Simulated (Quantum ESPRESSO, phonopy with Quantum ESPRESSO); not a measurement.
# RbH (Fm-3m): linear response and finite displacements, part 3 of 4

Aim: phonons of RbH (Fm-3m) by perturbation theory and by displaced supercells.

Quantum ESPRESSO 7.5; DFT LDA, scalar-relativistic, plane waves, PseudoDojo norm-conserving pseudopotentials.

So far, highest frequency (cm⁻¹): step 7 (dispersion) 760. The relaxed cell has a = 5.786 Å (conventional setting).

The database entry behind the starting cell differs from later determinations by our own check (0.1 to 0.3 % short, probably kX units), so it need not match the best structure at ambient conditions.

**9. Zone-centre analysis**

A rigid shift of the crystal must cost nothing, but grids and finite bases break this; the acoustic sum rule is imposed before the matrix is diagonalised again. With Born charges the intensities follow, and the static dielectric tensor.

The input, dynmat.in:

```
&INPUT
  fildyn = 'x.dyn1'
  asr    = 'simple'
  lperm  = .true.
/
```

Command:

```sh
$ dynmat.x -in dynmat.in > dynmat.out
```

Numbers of over 12 decimals in the logs are rounded to 6 here.

The program printed:

```text
[banner, memory and clock lines left out]
Program DYNMAT v.7.5

     Reading Dynamical Matrix from file x.dyn1
     ...Force constants read
     ...epsilon and Z* read
     A direction for q was not specified:TO-LO splitting will be absent

     Polarizability (A^3 units)
     multiply by 0.581778 for Clausius-Mossotti correction
         8.310478   -0.000000    0.000000
        -0.000000    8.310478   -0.000000
         0.000000    0.000000    8.310478

     IR activities are in (D/A)^2/amu units

# mode   [cm-1]    [THz]      IR
    1     -0.00   -0.0000    0.0000
    2      0.00    0.0000    0.0000
    3      0.00    0.0000    0.0000
    4    482.44   14.4632   24.7361
    5    482.44   14.4632   24.7361
    6    482.44   14.4632   24.7361

Electronic dielectric permittivity tensor (relative, adimensional)
         3.156602   -0.000000    0.000000
        -0.000000    3.156602   -0.000000
         0.000000    0.000000    3.156602

 ... with zone-center polar mode contributions
         7.837522    0.000000   -0.000000
         0.000000    7.837522   -0.000000
        -0.000000   -0.000000    7.837522
```

The job ended after 0.52 s (1 thread of Arm Neoverse N1, shared host).

This step gave:

| Item | Value |
| --- | --- |
| mean static dielectric constant | 7.838 |

Zone-centre frequencies as printed; negative means imaginary. Modes:

```tsv
mode	frequency (cm⁻¹)
1	0
2	0
3	0
4	482.4
5	482.4
6	482.4
```

Degenerate modes summed, no LO-TO term. Lines of the infrared spectrum (strongest = 100):

```tsv
position (cm⁻¹)	lines merged	label	IR intensity, relative
482	3	T1u	100
```

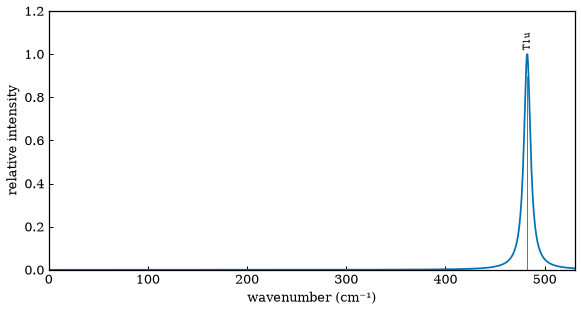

The infrared spectrum, broadened with Lorentzians of width 8 cm⁻¹; bars mark the lines.

Static dielectric tensor (ions relaxed, fixed cell):

```
7.84 0.00 0.00
0.00 7.84 0.00
0.00 0.00 7.84
```

The rule moves no optical mode by more than 0.1 cm⁻¹.

**10. Sum rules set otherwise: a sum rule for molecules or wires on a crystal**

This rule also removes rotations, which suits wires and not a crystal; it is tried to see the harm.

The input, dynmat.in:

```
&INPUT
  fildyn = 'x.dyn1'
  asr    = 'one-dim'
  lperm  = .true.
/
```

Command:

```sh
$ dynmat.x -in dynmat.in > dynmat.out
```

The program printed:

```text
[banner, memory and clock lines left out]
Program DYNMAT v.7.5

     Reading Dynamical Matrix from file x.dyn1
     ...Force constants read
     ...epsilon and Z* read
asr rotation axis in 1D system=    3
     Acoustic Sum Rule: || Z*(ASR) - Z*(orig)|| =    1.461609E+00
     Acoustic Sum Rule: ||dyn(ASR) - dyn(orig)||=    3.510086E-02
     A direction for q was not specified:TO-LO splitting will be absent

     Polarizability (A^3 units)
     multiply by 0.581778 for Clausius-Mossotti correction
         8.310478   -0.000000    0.000000
        -0.000000    8.310478   -0.000000
         0.000000    0.000000    8.310478

     IR activities are in (D/A)^2/amu units

# mode   [cm-1]    [THz]      IR
    1     -0.00   -0.0000    0.0000
    2     -0.00   -0.0000    0.0000
    3      0.00    0.0000    0.0000
    4      0.00    0.0000    0.0000
    5    482.45   14.4634   24.7361
    6    482.45   14.4634   24.7361

Electronic dielectric permittivity tensor (relative, adimensional)
         3.156602   -0.000000    0.000000
        -0.000000    3.156602   -0.000000
         0.000000    0.000000    3.156602

 ... with zone-center polar mode contributions
         5.497009   -2.340407    0.000000
        -2.340407    5.497009    0.000000
         0.000000    0.000000    7.837416
```

It took 0.52 s on 1 thread.

The run ended normally, but on settings that are not sound.

The fault: a sum rule for molecules or wires on a crystal; 1 optical mode is projected out to zero frequency, as if it were a rotation, and the static dielectric tensor is spoilt.

For a crystal the rule has to be 'simple' or 'crystal'.

Zone-centre frequencies as printed; negative means imaginary. Modes:

```tsv
mode	frequency (cm⁻¹)
1	0
2	0
3	0
4	0
5	482.4
6	482.4
```

**11. Sum rules set otherwise (asr crystal)**

The rule can be imposed in more than one way; the choices should agree where the raw error is small.

The input, dynmat.in:

```
&INPUT
  fildyn = 'x.dyn1'
  asr    = 'crystal'
  lperm  = .true.
/
```

Command:

```sh
$ dynmat.x -in dynmat.in > dynmat.out
```

The program printed:

```text
[banners, grids, parts of the stress and lines that vanish by symmetry left out]
[banner, memory and clock lines left out]
Program DYNMAT v.7.5

     Reading Dynamical Matrix from file x.dyn1
     ...Force constants read
     ...epsilon and Z* read
     Acoustic Sum Rule: || Z*(ASR) - Z*(orig)|| =    2.072131E-03
     Acoustic Sum Rule: ||dyn(ASR) - dyn(orig)||=    5.350944E-06
     A direction for q was not specified:TO-LO splitting will be absent

     Polarizability (A^3 units)
     multiply by 0.581778 for Clausius-Mossotti correction
         8.310478   -0.000000    0.000000
        -0.000000    8.310478   -0.000000
[...]
IR activities are in (D/A)^2/amu units

# mode   [cm-1]    [THz]      IR
    1      0.00    0.0000    0.0000
    2      0.00    0.0000    0.0000
    3      0.00    0.0000    0.0000
    4    482.45   14.4634   24.7361
    5    482.45   14.4634   24.7361
    6    482.45   14.4634   24.7361

Electronic dielectric permittivity tensor (relative, adimensional)
[...]
... with zone-center polar mode contributions
[...]
0.000000    7.837416    0.000000
         0.000000    0.000000    7.837416
```

Run time: 0.51 s. Hardware: 1 thread.

This step gave:

```
mean static dielectric constant : 7.837
```

Zone-centre frequencies as printed; negative means imaginary. Modes:

```tsv
mode	frequency (cm⁻¹)
1	0
2	0
3	0
4	482.4
5	482.4
6	482.4
```

Against the first rule no mode moves by more than 0.1 cm⁻¹.

**12. Modes along a direction of q (1 0 0)**

A longitudinal polar mode sets up a macroscopic field that stiffens it; the term hangs on the direction from which q goes to zero.

The input, dynmat.in:

```
&INPUT
  fildyn = 'x.dyn1'
  asr    = 'simple'
  q(1)   = 1.0
  q(2)   = 0.0
  q(3)   = 0.0
/
```

Command:

```sh
$ dynmat.x -in dynmat.in > dynmat.out
```

The program printed:

```text
[banner, memory and clock lines left out]
Program DYNMAT v.7.5

     Reading Dynamical Matrix from file x.dyn1
     ...Force constants read
     ...epsilon and Z* read

     Polarizability (A^3 units)
     multiply by 0.581778 for Clausius-Mossotti correction
         8.310478   -0.000000    0.000000
        -0.000000    8.310478   -0.000000
         0.000000    0.000000    8.310478

     IR activities are in (D/A)^2/amu units

# mode   [cm-1]    [THz]      IR
    1     -0.00   -0.0000    0.0000
    2     -0.00   -0.0000    0.0000
    3     -0.00   -0.0000    0.0000
    4    482.44   14.4632   24.7361
    5    482.44   14.4632   24.7361
    6    760.19   22.7900   24.7361
```

The job ended after 0.52 s (1 thread).

Read from the output:

| Property | Result |
| --- | --- |
| highest mode moved by the LO-TO term | 760.2 cm⁻¹ |

Zone-centre frequencies as printed; negative means imaginary. Modes:

```tsv
mode	frequency (cm⁻¹)
1	0
2	0
3	0
4	482.4
5	482.4
6	760.2
```

The field moves one mode, from 482 to 760 cm⁻¹; the others stay.

**13. The dispersion under another sum rule (asr crystal)**

The sum rule corrects the force constants themselves, so it can shift branches at any wavevector, low ones most.

The input, matdyn.in:

```
&INPUT
  asr              = 'crystal'
  flfrc            = 'x.fc'
  flfrq            = 'x.freq'
  flvec            = 'x.modes'
  q_in_band_form   = .true.
  q_in_cryst_coord = .true.
/
8
  0.0000000   0.0000000   0.0000000   8  ! GAMMA
  0.0000000   0.5000000   0.5000000   8  ! X
  0.0000000   0.6250000   0.3750000   1  ! U
 -0.3750000   0.3750000   0.0000000   8  ! K
  0.0000000   0.0000000   0.0000000   8  ! GAMMA
  0.0000000   0.5000000   0.0000000   8  ! L
 -0.2500000   0.5000000   0.2500000   8  ! W
  0.0000000   0.5000000   0.5000000   1  ! X
```

Command:

```sh
$ matdyn.x -in matdyn.in > matdyn.out
```

The program printed:

```text
[banner, memory and clock lines left out]
Program MATDYN v.7.5

 mass for atomic type   1 not given; uses mass from file x.fc
 mass for atomic type   2 not given; uses mass from file x.fc
 Norm of the difference between old and new effective charges:    4.792e-17

 Norm of the difference between old and new force-constants:   1.89184e-06
```

Wall time 0.56 s (1 thread).

At the labelled points the branches move by no more than 0.2 cm⁻¹.

**14. Displaced cells**

Forces on all atoms of a supercell with one atom moved give a row of the force constants; symmetry keeps the number of cells small.

phonopy's generate_displacements, with the cell and distance of the script printed below, gave the displaced supercells; each was written as a pw.x input.

The input, disp-001.in:

```
&CONTROL
  calculation = 'scf'
  prefix      = 'x'
  outdir      = './tmp'
  pseudo_dir  = './pseudo'
  tprnfor     = .true.
/
&SYSTEM
  ibrav       = 0
  nat         = 16
  ntyp        = 2
  ecutwfc     = 74.0
  occupations = 'fixed'
  nbnd        = 42
/
&ELECTRONS
  conv_thr         = 1.0d-10
  mixing_beta      = 0.7
  electron_maxstep = 100
/
ATOMIC_SPECIES
 Rb     85.4678  Rb.upf
 H       1.0080  H.upf
CELL_PARAMETERS angstrom
    -5.785958187    0.000000000    5.785958187
     0.000000000    5.785958187    5.785958187
    -5.785958187    5.785958187    0.000000000
ATOMIC_POSITIONS crystal
 Rb     0.003666325   0.000000000   0.000000000
 Rb     0.500000000   0.000000000   0.000000000
 Rb     0.000000000   0.500000000   0.000000000
 Rb     0.500000000   0.500000000   0.000000000
 Rb     0.000000000   0.000000000   0.500000000
 Rb     0.500000000   0.000000000   0.500000000
 Rb     0.000000000   0.500000000   0.500000000
 Rb     0.500000000   0.500000000   0.500000000
 H      0.250000000   0.250000000   0.250000000
 H      0.750000000   0.250000000   0.250000000
 H      0.250000000   0.750000000   0.250000000
 H      0.750000000   0.750000000   0.250000000
 H      0.250000000   0.250000000   0.750000000
 H      0.750000000   0.250000000   0.750000000
 H      0.250000000   0.750000000   0.750000000
 H      0.750000000   0.750000000   0.750000000
K_POINTS automatic
 3 3 3 0 0 0
```

Command:

```sh
$ OMP_NUM_THREADS=1 pw.x -in disp-001.in > disp-001.out
```

The program printed:

```text
[banners, grids, parts of the stress and lines that vanish by symmetry left out]
[banner, memory and clock lines left out]
Program PWSCF v.7.5

[...]
kinetic-energy cutoff     =      74.0000  Ry
     charge density cutoff     =     296.0000  Ry
     scf convergence threshold =      1.0E-10
[...]
Exchange-correlation= SLA  PW   NOGX NOGC
                           (   1   4   0   0   0   0   0)
[...]
4 Sym. Ops. (no inversion) found
[...]
number of k points=     8
[...]
c_bands:  2 eigenvalues not converged
     c_bands:  2 eigenvalues not converged
     c_bands:  2 eigenvalues not converged
[...]
End of self-consistent calculation
[...]
highest occupied, lowest unoccupied level (ev):     2.9569    5.3826
!    total energy              =    -443.15381536 Ry
[...]
convergence has been achieved in  11 iterations
[...]
atom    1 type  1   force =     0.00133159   -0.00000000   -0.00133159
     atom    2 type  1   force =    -0.00044541    0.00000000    0.00044541
     atom    3 type  1   force =     0.00008078    0.00025314    0.00019168
     atom    4 type  1   force =    -0.00019168   -0.00025314   -0.00008078
     atom    5 type  1   force =    -0.00019168    0.00025314   -0.00008078
     atom    6 type  1   force =     0.00008078   -0.00025314    0.00019168
     atom    7 type  1   force =     0.00006081   -0.00000000   -0.00006081
     atom    8 type  1   force =    -0.00002137   -0.00000000    0.00002137
     atom    9 type  2   force =     0.00004325   -0.00000236   -0.00004325
     atom   10 type  2   force =    -0.00006244   -0.00000335    0.00006244
     atom   11 type  2   force =    -0.00028767   -0.00000000    0.00006182
     atom   12 type  2   force =    -0.00006267   -0.00000000    0.00025327
     atom   13 type  2   force =    -0.00006182    0.00000000    0.00028767
     atom   14 type  2   force =    -0.00025327   -0.00000000    0.00006267
     atom   15 type  2   force =    -0.00006244    0.00000335    0.00006244
     atom   16 type  2   force =     0.00004325    0.00000236   -0.00004325
     Total force =     0.002171     Total SCF correction =     0.000001

     XML data file, charge density, pseudopotentials, collected wavefunctions
```

It took 10 min on 1 thread.

**15. Forces on displaced supercells**

disp-002.in, as its differences from disp-001.in of step 14:

```diff
@@ -28,3 +28,3 @@
 ATOMIC_POSITIONS crystal
- Rb     0.003666325   0.000000000   0.000000000
+ Rb     0.000000000   0.000000000   0.000000000
  Rb     0.500000000   0.000000000   0.000000000
@@ -36,3 +36,3 @@
  Rb     0.500000000   0.500000000   0.500000000
- H      0.250000000   0.250000000   0.250000000
+ H      0.253666325   0.250000000   0.250000000
  H      0.750000000   0.250000000   0.250000000
```

Command:

```sh
$ OMP_NUM_THREADS=1 pw.x -in disp-002.in > disp-002.out
```

The program printed:

```text
[banners, grids, parts of the stress and lines that vanish by symmetry left out]
[banner, memory and clock lines left out]
Program PWSCF v.7.5

[...]
kinetic-energy cutoff     =      74.0000  Ry
     charge density cutoff     =     296.0000  Ry
     scf convergence threshold =      1.0E-10
[...]
Exchange-correlation= SLA  PW   NOGX NOGC
                           (   1   4   0   0   0   0   0)
[...]
4 Sym. Ops. (no inversion) found ( 2 have fractional translation)
[...]
number of k points=     8
[...]
c_bands:  2 eigenvalues not converged
     c_bands:  2 eigenvalues not converged
     c_bands:  2 eigenvalues not converged
[...]
c_bands:  1 eigenvalues not converged
[...]
End of self-consistent calculation
[...]
highest occupied, lowest unoccupied level (ev):     2.9569    5.3825
[...]
atom    3 type  1   force =    -0.00025355   -0.00000000    0.00006285
     atom    4 type  1   force =    -0.00006112   -0.00000000    0.00028775
     atom    5 type  1   force =    -0.00006285    0.00000000    0.00025355
     atom    6 type  1   force =    -0.00028775   -0.00000000    0.00006112
     atom    7 type  1   force =    -0.00006235   -0.00000065    0.00006235
     atom    8 type  1   force =     0.00004306   -0.00000195   -0.00004306
     atom    9 type  2   force =     0.00105096    0.00000000   -0.00105096
     atom   10 type  2   force =    -0.00018983   -0.00000000    0.00018983
     atom   11 type  2   force =     0.00001949    0.00013581    0.00005399
     atom   12 type  2   force =    -0.00005399   -0.00013581   -0.00001949
     atom   13 type  2   force =    -0.00005399    0.00013581   -0.00001949
     atom   14 type  2   force =     0.00001949   -0.00013581    0.00005399
     atom   15 type  2   force =     0.00008183    0.00000000   -0.00008183
     atom   16 type  2   force =    -0.00017010    0.00000000    0.00017010
     Total force =     0.001665     Total SCF correction =     0.000002

     XML data file, charge density, pseudopotentials, collected wavefunctions


[key lines of the parts left out:]
!    total energy              =    -443.15382665 Ry
convergence has been achieved in  11 iterations
```

The job ended after 10 min (1 thread).

[end of part 3 of 4]

[Host names and launcher messages were left out of these logs when they were recorded.]

[Logs are printed without paths, hosts, clocks, repeated set-up lines and the standing remarks that a program may print on its own settings, such as how far it seeks lower states.]

[Hosts, paths, dates, database ids (printed as entryN), source tags and the programs' standing remarks are cut or masked in the printed files.]
